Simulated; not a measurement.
## A series of single points on TiC

System: TiC (Fm-3m, 2 atoms in the cell).
Method: Kohn-Sham DFT of a periodic cell, PBE, built-in PAW, no spin polarisation.

The 7 runs differ only in the geometry, by a strain of the cell at fixed fractional positions. Against run 4, the strain is εzz = η. The structure derives from a Materials Project entry.

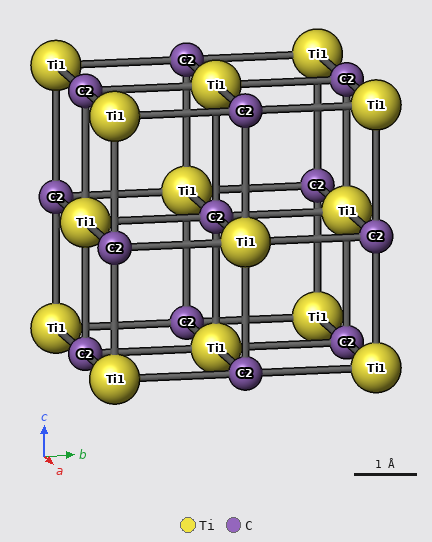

Figure 1. The structure of run 4 (ball-and-stick view of the cell 4 times as large as that of the calculation, set on its symmetry axes, seen slightly off an axis; atoms are numbered from 1 in the order of the input). An atom can appear more than once, as a periodic image.

**Input of run 4**
```yaml
crystal:
  lattice:
    - [0.0, 2.1657188437, 2.1657188437]
    - [2.1657188437, 0.0, 2.1657188437]
    - [2.1657188437, 2.1657188437, 0.0]
  atoms:
    - { symbol: Ti, position: [0.0, 0.0, 0.0] }
    - { symbol: C, position: [0.5, 0.5, 0.5] }
hamiltonian:
  xc: pbe
  pseudopotentials: { kind: paw }
kpoints:
  mp_grid: { grid: [9, 9, 9] }
scf:
  occupations: { method: fermi_dirac, width: 0.05 }
output:
  forces: true
  stress: true
  eigenvalues: true
```

Command:
```bash
dft run input.yaml --threads 2 --pin off --max-ram 5632MiB --backend cpu --events-out ev --progress --plain --runs-dir out
```

Lattice vectors (Å) and fractional positions of run 4:
```
   0.000000    2.165719    2.165719
   2.165719    0.000000    2.165719
   2.165719    2.165719    0.000000
Ti  0.000000  0.000000  0.000000
C   0.500000  0.500000  0.500000
```

Run 3 differs from it as follows:
```diff
-    - [0.0, 2.1657188437, 2.1657188437]
-    - [2.1657188437, 0.0, 2.1657188437]
+    - [0.0, 2.1657188437, 2.1440616553]
+    - [2.1657188437, 0.0, 2.1440616553]
```

**Results, with one run withheld**

| run | strain parameter η (%) | free energy per atom, from the lowest run given (meV) | pressure (GPa) |
| --- | --- | --- | --- |
| 1 | −4.0000 | 30.86 | 12.27 |
| 2 | −2.0000 | 7.33 | 5.78 |
| 3 | −1.0000 | ? | ? |
| 4 | 0.0000 | 0.00 | 0.30 |
| 5 | 1.0000 | 1.36 | −2.11 |
| 6 | 2.0000 | 5.62 | −4.32 |
| 7 | 4.0000 | 21.60 | −8.18 |

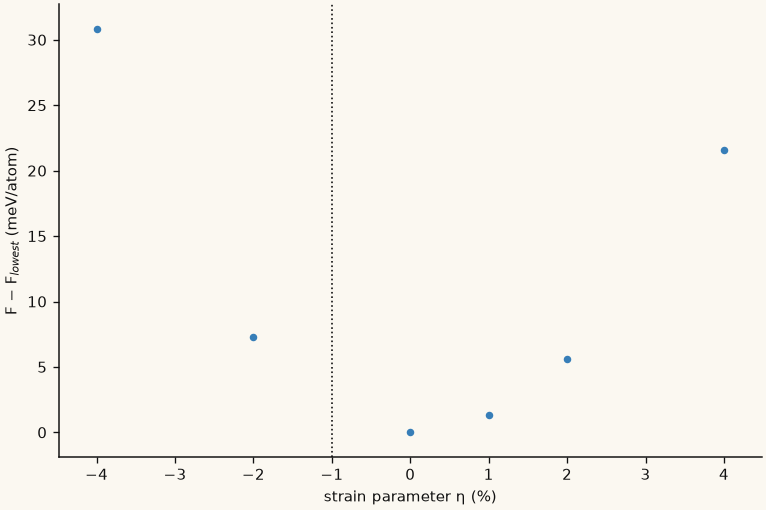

Figure 2. Free energy per atom of the runs given; the dotted line marks run 3.

Fit the runs given and predict run 3.

A cubic polynomial in the coordinate, fitted to the 6 runs given, misses them by at most 0.05 meV per atom. With x = η − 0.1667, it reads F = −0.036147 + 0.36069 x + 1.6114 x² − 0.060996 x³ (meV per atom). At run 3 it gives 1.83 meV per atom, and the run itself gives 1.85. The fit has its minimum at η = 0.0555 %.

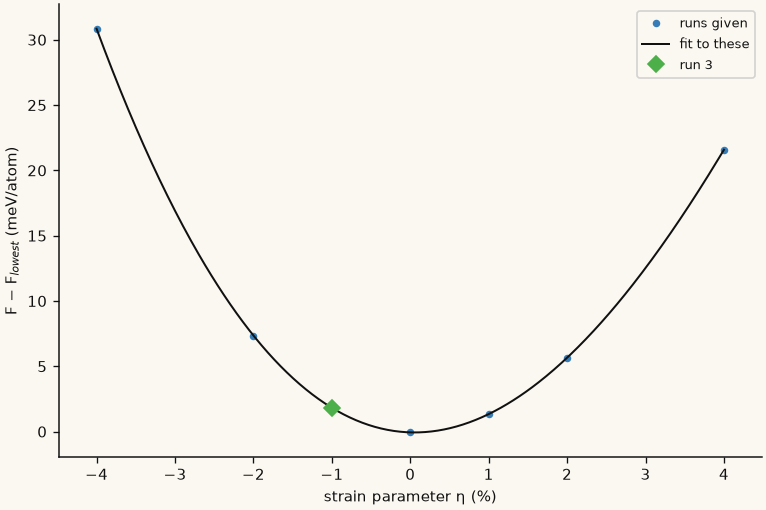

Figure 3. The fit and the withheld run.

**Output, shortened to warnings, some set-up lines, iterations and results (run 3)**
```
Basis set: ecut = 420 eV, 403 PW (Γ), exchange–correlation on 48×48×48 points (8 copies of the dense FFT grid, shifted against one another)
Symmetry: 16 space group operations
k-points: 75 of 729
Initial density: superposition of atomic densities (neutral atoms: chi_scale 0, normalization atom), corrected by the library's trained network
[...]
SCF iter   1: F=—  HF=-2752.268426 eV  |F-HF|=—  |Δ(HF+E_count)|=         —  Δρ=3.71e-3  dr2=1.79e-3  ethr=1.77e-3  ⟨swp⟩=4.3  Hψ=4456  notcnv=0
SCF iter   2: F=—  HF=-2752.268018 eV  |F-HF|=—  |Δ(HF+E_count)|=   4.08e-4  Δρ=2.32e-3  dr2=8.16e-4  ethr=1.12e-5  ⟨swp⟩=1.0  Hψ=1500  notcnv=0
SCF iter   3: F=—  HF=-2752.267931 eV  |F-HF|=—  |Δ(HF+E_count)|=   8.74e-5  Δρ=1.66e-4  dr2=2.00e-6  ethr=5.10e-6  ⟨swp⟩=2.0  Hψ=1021  notcnv=0
SCF iter   4: F=—  HF=-2752.267931 eV  |F-HF|=—  |Δ(HF+E_count)|=   3.35e-7  Δρ=3.44e-5  dr2=1.18e-7  ethr=1.25e-8  ⟨swp⟩=2.1  Hψ=1422  notcnv=0
SCF iter   5: F=-2752.267931 eV  HF=-2752.267931 eV  |F-HF|=6.57e-10  |Δ(HF+E_count)|=   2.65e-8  Δρ=6.28e-6  dr2=5.44e-9  ethr=7.40e-10  ⟨swp⟩=2.0  Hψ=1455  notcnv=0
SCF iter   6: F=-2752.267931 eV  HF=-2752.267931 eV  |F-HF|=9.37e-11  |Δ(HF+E_count)|=   1.41e-9  Δρ=8.76e-7  dr2=1.27e-10  ethr=3.40e-11  ⟨swp⟩=2.0  Hψ=2711  notcnv=0
SCF 1 converged in 6 iterations: F = -2752.267931 eV  dr2 = 1.27e-10
SCF converged after 6 iterations
Free energy (F): -2752.267931 eV
Harris-Foulkes:  -2752.267931 eV  (|F-HF|=9.37e-11)
Internal energy: -2752.265467 eV  (E = F + TS)
E sigma→0 (E₀):  -2752.266699 eV
Entropy (-TS):   -0.002464 eV (-1.232 meV/atom)
Fermi energy:    14.853509 eV
--- Per-component energies (eV) ---
  E_band       = -108.106476
  E_kinetic    = 362.985480
  E_local      = -769.435628  (includes V_loc(G=0)·N_el)
  E_nonlocal   = 32.000678
  E_hartree    = 313.012390
  E_xc         = -147.609460
  E_vxc        = -184.355600  (∫ρ·V_xc dr)
  E_paw        = -1145.311480  (= ΣΔE_a)
  E_vpaw       = -175.326295  (= ΣTr[D̂ρ^β])
  E_aug_tail   = 0.000147  (compensation charges beyond the density's cutoff)
  E_ewald      = -1397.907596
  E_smearing   = -0.002464  (= −TS)
  E_closure    = -0.000000  (closes the sum)
  Σ components = -2752.267931   (vs F -2752.267931, Δ=0.00e0)
--- Forces (eV/Å), atoms counted from 1 ---
  atom   1  Ti    -0.00000000     0.00000000     0.00000000
  atom   2  C      0.00000000     0.00000000    -0.00000000
  max |Σ_I F_I| component: 1.58e-30 eV/Å
--- Stress (GPa, compression-positive) ---
        1.536309       0.000000       0.000000
        0.000000       1.536309       0.000000
        0.000000       0.000000       5.699628
  P = ⅓ Tr σ = 2.9241 GPa (29.241 kbar)
```

Cost: 7 timed runs behind this (PBE single point; inputs of 2 atoms) needed 0.59 to 0.86 s of wall time each (median 0.82 s), on 2 threads of Intel Xeon Platinum 8259CL (Skylake/Cascade Lake). The hosts were shared, so the times are rough. The program was a development build.
